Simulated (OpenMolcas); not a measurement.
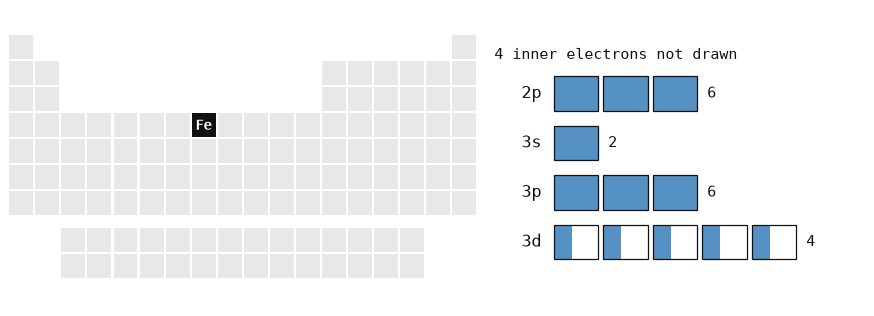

Left, the place of iron in the periodic table; right, the outer shells of the leading configuration of the lowest level: a box for each of the 2l + 1 orbitals, shaded by the share of the shell that is filled, with the electron count at the right.

## Multiconfigurational calculation: Fe⁴⁺ (part 1 of 2)

System: Fe⁴⁺, among 2 point charges of −1.5 e at 2.09 Å, linear (D∞h), whose field is part of the energies.
Method: state-averaged CASSCF, active space 4 electrons in the shell 3d, basis ANO-RCC-VDZP, DKH2 scalar Hamiltonian, spin-orbit coupling by RASSI with atomic mean-field integrals (OpenMolcas).

Input file:
```
&GATEWAY
Coord
1

Fe 0.0 0.0 0.0
Basis=ANO-RCC-VDZP
Group=XYZ
NoMove
AngMom=0.0 0.0 0.0
AMFI
XField
1 Angstrom 0
0.000000 0.000000 2.090000 -1.500000
&SEWARD
&RASSCF
FileOrb=start.orb
Symmetry=1
Spin=5
nActEl=4 0 0
Inactive=3 6
Ras2=5 0
CIRoot=5 5 1
SDav=5
CIMx=300
Iter=120 100
PrWF=0.3
OrbListing=Nothing
MaxOrb=0
>>> COPY $Project.JobIph JOB001
&RASSCF
FileOrb=start.orb
Symmetry=1
Spin=3
nActEl=4 0 0
Inactive=3 6
Ras2=5 0
CIRoot=45 45 1
SDav=45
CIMx=300
Iter=120 100
PrWF=0.3
OrbListing=Nothing
MaxOrb=0
>>> COPY $Project.JobIph JOB002
&RASSCF
FileOrb=start.orb
Symmetry=1
Spin=1
nActEl=4 0 0
Inactive=3 6
Ras2=5 0
CIRoot=50 50 1
SDav=50
CIMx=300
Iter=120 100
PrWF=0.3
OrbListing=Nothing
MaxOrb=0
>>> COPY $Project.JobIph JOB003
&RASSI
NrOfJobIphs=3 5 45 50
1 2 3 4 5
1 2 3 4 5 6 7 8 9 10 11 12 13 14 15 16 17 18 19 20 21 22 23 24 25 26 27
28 29 30 31 32 33 34 35 36 37 38 39 40 41 42 43 44 45
1 2 3 4 5 6 7 8 9 10 11 12 13 14 15 16 17 18 19 20 21 22 23 24 25 26 27
28 29 30 31 32 33 34 35 36 37 38 39 40 41 42 43 44 45 46 47 48 49 50
IphNames
JOB001
JOB002
JOB003
EJob
SpinOrbit
DIPRint=1.0
SOCoupling=1000.0
Subsets=2
Property=9
'ANGMOM' 1 'ANGMOM' 2 'ANGMOM' 3 'MLTPL  1' 1 'MLTPL  1' 2 'MLTPL  1' 3
'AMFI' 1 'AMFI' 2 'AMFI' 3
SOProperty=3
'ANGMOM' 1 'ANGMOM' 2 'ANGMOM' 3
```

The file start.orb holds starting orbitals from an earlier step. A driver script formed the levels outside the program, from RASSI's spin-orbit matrix and the active-space energies, averaged over the components of each term or state.

Command:
```bash
OMP_NUM_THREADS=1 MOLCAS_MEM=1689 MOLCAS_PROJECT=a pymolcas a.inp > a.log  # once for each step of the input, in one work folder
```

The program's output (extracts):
```
--- SEWARD ---
Basis set label: FE.ANO-RCC...5S4P2D1F.

      Electronic valence basis set:
      ------------------
      Associated Effective Charge  26.000000 au
      Associated Actual Charge     26.000000 au
      Nuclear Model: Point charge

      Shell  nPrim  nBasis  Cartesian Spherical Contaminant
         s      21       5        X
         p      15       4        X
         d      10       2                 X
         f       6       1                 X
                  Relativistic Douglas-Kroll-Hess integrals:
                    - DKH order of Hamiltonian: 2
                    - DKH order of Properties : 0
                  Atomic mean-field integrals
--- RASSCF ---
Wave function specifications:
      -----------------------------

      Number of closed shell electrons          18
      Number of electrons in active shells       4
      Max number of holes in RAS1 space          0
      Max nr of electrons in RAS3 space          0
      Number of inactive orbitals                9
      Number of active orbitals                  5
      Number of secondary orbitals              20
      Spin quantum number                      2.0
      State symmetry                             1
Orbital specifications:
      -----------------------

      Symmetry species                           1   2
                                                ag  au
      Frozen orbitals                            0   0
      Inactive orbitals                          3   6
      Active orbitals                            5   0
      RAS1 orbitals                              0   0
      RAS2 orbitals                              5   0
      RAS3 orbitals                              0   0
      Secondary orbitals                         7  13
      Deleted orbitals                           0   0
      Number of basis functions                 15  19
      Number of CSFs                             5
      Number of root(s) required                 5
      Iter CI   SX   CI       RASSCF       Energy    max ROT     max BLB   max BLB  Level Ln srch  Step   QN
          iter iter root      energy       change     param      element    value   shift minimum  type update
 Nr of preliminary CI iterations:   1
      Total energies have been shifted. Add                -1000.00 au
        1   1    7    0  -269.94245700    0.00E+00  -2.35E-01*   6  12 2 -6.71E-01*  0.00   0.00    SX    NO
        2   1    7    0  -270.51958571   -5.77E-01*  2.50E-02    5  11 2  2.39E-01*  0.00   0.00    SX    NO
        3   1    6    0  -270.53524346   -1.57E-02*  2.03E-02    6  12 2 -3.72E-02*  0.00   0.00    SX    NO
        4   1    6    0  -270.53687493   -1.63E-03*  8.48E-03    5  11 2  2.20E-02*  0.00   0.00    SX    NO
        5   1    6    0  -270.53719460   -3.20E-04* -2.70E-03    6  12 2 -9.63E-03*  0.00   0.68    QN   YES
        6   1    5    0  -270.53728331   -8.87E-05*  5.90E-05    6  12 2 -1.19E-04*  0.00   1.02    QN   YES
        7   1    4    0  -270.53728334   -2.92E-08*  2.18E-05    6   9 1 -1.93E-05   0.00   0.95    QN   YES
        8   1    4    0  -270.53728334   -5.25E-10   4.82E-06    6   9 1  5.31E-06   0.00   0.79    QN   YES
      Convergence after  8 iterations
        9   1    4    0  -270.53728334   -4.52E-11   4.82E-06    6  12 2 -1.47E-07   0.00   0.79    QN   YES
      Natural orbitals and occupation numbers for root  1
      sym 1:   1.000000   1.000000  -0.000000   1.000000   1.000000
      Natural orbitals and occupation numbers for root  2
      sym 1:   1.000000  -0.000000   1.000000   1.000000   1.000000
      Natural orbitals and occupation numbers for root  3
      sym 1:   1.000000   0.000000   1.000000   1.000000   1.000000
::    RASSCF root number  1 Total energy:  -1270.55220356
::    RASSCF root number  2 Total energy:  -1270.54277344
::    RASSCF root number  3 Total energy:  -1270.54277344
::    RASSCF root number  4 Total energy:  -1270.52433313
::    RASSCF root number  5 Total energy:  -1270.52433313
--- RASSCF ---
Wave function specifications:
      -----------------------------

      Number of closed shell electrons          18
      Number of electrons in active shells       4
      Max number of holes in RAS1 space          0
      Max nr of electrons in RAS3 space          0
      Number of inactive orbitals                9
      Number of active orbitals                  5
      Number of secondary orbitals              20
      Spin quantum number                      1.0
      State symmetry                             1
Orbital specifications:
      -----------------------

      Symmetry species                           1   2
                                                ag  au
      Frozen orbitals                            0   0
      Inactive orbitals                          3   6
      Active orbitals                            5   0
      RAS1 orbitals                              0   0
      RAS2 orbitals                              5   0
      RAS3 orbitals                              0   0
      Secondary orbitals                         7  13
      Deleted orbitals                           0   0
      Number of basis functions                 15  19
      Number of CSFs                            45
      Number of root(s) required                45
      Iter CI   SX   CI       RASSCF       Energy    max ROT     max BLB   max BLB  Level Ln srch  Step   QN
          iter iter root      energy       change     param      element    value   shift minimum  type update
 Nr of preliminary CI iterations:   1
      Total energies have been shifted. Add                -1000.00 au
        1   1    6    0  -270.35078437    0.00E+00   1.39E-02    4  11 1 -1.72E-02*  0.00   0.00    SX    NO
        2   1    6    0  -270.35159148   -8.07E-04*  4.37E-03    6  12 2 -1.36E-02*  0.00   0.00    SX    NO
        3   1    6    0  -270.35168912   -9.76E-05* -2.13E-03    6  12 2  5.08E-03*  0.00   0.00    SX    NO
        4   1    5    0  -270.35170834   -1.92E-05*  9.49E-04    6  12 2 -2.38E-03*  0.00   0.00    SX    NO
        5   1    5    0  -270.35171227   -3.93E-06*  2.95E-04    6  12 2  1.07E-03*  0.00   0.69    QN   YES
        6   1    3    0  -270.35171327   -1.00E-06* -7.59E-07    6  12 2  1.05E-06   0.00   1.00    QN   YES
        7   1    2    0  -270.35171327   -3.18E-12  -1.98E-07    6  10 1  2.40E-07   0.00   0.91    QN   YES
      Convergence after  7 iterations
        8   1    2    0  -270.35171327   -2.27E-13  -1.98E-07    6  13 1 -2.10E-08   0.00   0.91    QN   YES
      Natural orbitals and occupation numbers for root  1
      sym 1:   1.000000   0.935749   0.128501   1.000000   0.935749
      Natural orbitals and occupation numbers for root  2
      sym 1:   1.000000   0.935749   0.128501   1.000000   0.935749
      Natural orbitals and occupation numbers for root  3
      sym 1:   1.000000   0.500000   1.000000   0.500000   1.000000
::    RASSCF root number  1 Total energy:  -1270.42492152
::    RASSCF root number  2 Total energy:  -1270.42492152
::    RASSCF root number  3 Total energy:  -1270.42256341
::    RASSCF root number  4 Total energy:  -1270.42256341
::    RASSCF root number  5 Total energy:  -1270.42229073
::    RASSCF root number  6 Total energy:  -1270.42229073
::    RASSCF root number  7 Total energy:  -1270.41768120
::    RASSCF root number  8 Total energy:  -1270.41768120
::    RASSCF root number  9 Total energy:  -1270.41346575
::    RASSCF root number 10 Total energy:  -1270.41346575
::    RASSCF root number 11 Total energy:  -1270.41240271
::    RASSCF root number 12 Total energy:  -1270.40727414
::    RASSCF root number 13 Total energy:  -1270.40666430
::    RASSCF root number 14 Total energy:  -1270.40666430
::    RASSCF root number 15 Total energy:  -1270.40418706
::    RASSCF root number 16 Total energy:  -1270.40418706
::    RASSCF root number 17 Total energy:  -1270.39981798
::    RASSCF root number 18 Total energy:  -1270.39981798
::    RASSCF root number 19 Total energy:  -1270.39817403
::    RASSCF root number 20 Total energy:  -1270.39817403
::    RASSCF root number 21 Total energy:  -1270.39229993
::    RASSCF root number 22 Total energy:  -1270.39167323
::    RASSCF root number 23 Total energy:  -1270.38731564
::    RASSCF root number 24 Total energy:  -1270.38731564
::    RASSCF root number 25 Total energy:  -1270.38033510
::    RASSCF root number 26 Total energy:  -1270.38033510
::    RASSCF root number 27 Total energy:  -1270.37735211
::    RASSCF root number 28 Total energy:  -1270.37735211
::    RASSCF root number 29 Total energy:  -1270.37628808
::    RASSCF root number 30 Total energy:  -1270.37628808
--- RASSCF ---
Wave function specifications:
      -----------------------------

      Number of closed shell electrons          18
      Number of electrons in active shells       4
      Max number of holes in RAS1 space          0
      Max nr of electrons in RAS3 space          0
      Number of inactive orbitals                9
      Number of active orbitals                  5
      Number of secondary orbitals              20
      Spin quantum number                      0.0
      State symmetry                             1
Orbital specifications:
      -----------------------

      Symmetry species                           1   2
                                                ag  au
      Frozen orbitals                            0   0
      Inactive orbitals                          3   6
      Active orbitals                            5   0
      RAS1 orbitals                              0   0
      RAS2 orbitals                              5   0
      RAS3 orbitals                              0   0
      Secondary orbitals                         7  13
      Deleted orbitals                           0   0
      Number of basis functions                 15  19
      Number of CSFs                            50
      Number of root(s) required                50
      Iter CI   SX   CI       RASSCF       Energy    max ROT     max BLB   max BLB  Level Ln srch  Step   QN
          iter iter root      energy       change     param      element    value   shift minimum  type update
 Nr of preliminary CI iterations:   1
      Total energies have been shifted. Add                -1000.00 au
        1   1    5    0  -270.25939966    0.00E+00   5.12E-03    4  11 1 -6.36E-03*  0.00   0.00    SX    NO
        2   1    6    0  -270.25961002   -2.10E-04* -1.58E-03    6  12 2 -6.97E-03*  0.00   0.00    SX    NO
        3   1    5    0  -270.25963456   -2.45E-05* -7.70E-04    6  12 2  2.53E-03*  0.00   0.00    SX    NO
        4   1    5    0  -270.25963930   -4.74E-06* -3.38E-04    6  12 2 -1.18E-03*  0.00   0.00    SX    NO
        5   1    5    0  -270.25964025   -9.47E-07* -1.05E-04    6  12 2  5.23E-04*  0.00   0.69    QN   YES
        6   1    2    0  -270.25964048   -2.36E-07*  1.21E-07    3  12 2 -2.45E-07   0.00   1.00    QN   YES
        7   1    2    0  -270.25964048   -2.27E-13  -4.61E-08    6   9 1  4.97E-08   0.00   0.97    QN   YES
      Convergence after  7 iterations
        8   1    2    0  -270.25964048   -2.05E-12  -4.61E-08    5  10 2 -5.51E-09   0.00   0.97    QN   YES
      Natural orbitals and occupation numbers for root  1
      sym 1:   1.000000   1.000000   1.000000   0.000000   1.000000
      Natural orbitals and occupation numbers for root  2
      sym 1:   1.000000   1.000000   1.000000  -0.000000   1.000000
      Natural orbitals and occupation numbers for root  3
      sym 1:   0.500000   1.000000   0.500000   1.000000   1.000000
::    RASSCF root number  1 Total energy:  -1270.37075973
::    RASSCF root number  2 Total energy:  -1270.37075973
::    RASSCF root number  3 Total energy:  -1270.36119188
::    RASSCF root number  4 Total energy:  -1270.36119188
::    RASSCF root number  5 Total energy:  -1270.35795975
::    RASSCF root number  6 Total energy:  -1270.35723894
::    RASSCF root number  7 Total energy:  -1270.35723894
::    RASSCF root number  8 Total energy:  -1270.35580780
::    RASSCF root number  9 Total energy:  -1270.35580780
::    RASSCF root number 10 Total energy:  -1270.35540187
::    RASSCF root number 11 Total energy:  -1270.35540187
::    RASSCF root number 12 Total energy:  -1270.35352109
::    RASSCF root number 13 Total energy:  -1270.35352109
::    RASSCF root number 14 Total energy:  -1270.34639146
::    RASSCF root number 15 Total energy:  -1270.34639146
::    RASSCF root number 16 Total energy:  -1270.34608818
::    RASSCF root number 17 Total energy:  -1270.34608818
::    RASSCF root number 18 Total energy:  -1270.34401328
::    RASSCF root number 19 Total energy:  -1270.34401328
::    RASSCF root number 20 Total energy:  -1270.34354327
::    RASSCF root number 21 Total energy:  -1270.33894426
::    RASSCF root number 22 Total energy:  -1270.33894426
::    RASSCF root number 23 Total energy:  -1270.31859460
::    RASSCF root number 24 Total energy:  -1270.31213665
::    RASSCF root number 25 Total energy:  -1270.31213665
::    RASSCF root number 26 Total energy:  -1270.29521751
::    RASSCF root number 27 Total energy:  -1270.29521751
::    RASSCF root number 28 Total energy:  -1270.28732565
::    RASSCF root number 29 Total energy:  -1270.28064169
::    RASSCF root number 30 Total energy:  -1270.28064169
```

(Continued in part 2.) Outcome of the run: converged.

The OpenMolcas run behind this needed 33 s of wall time on one thread of Intel Xeon Platinum 8259CL (Skylake/Cascade Lake). The host was shared with other jobs, which can slow a run.
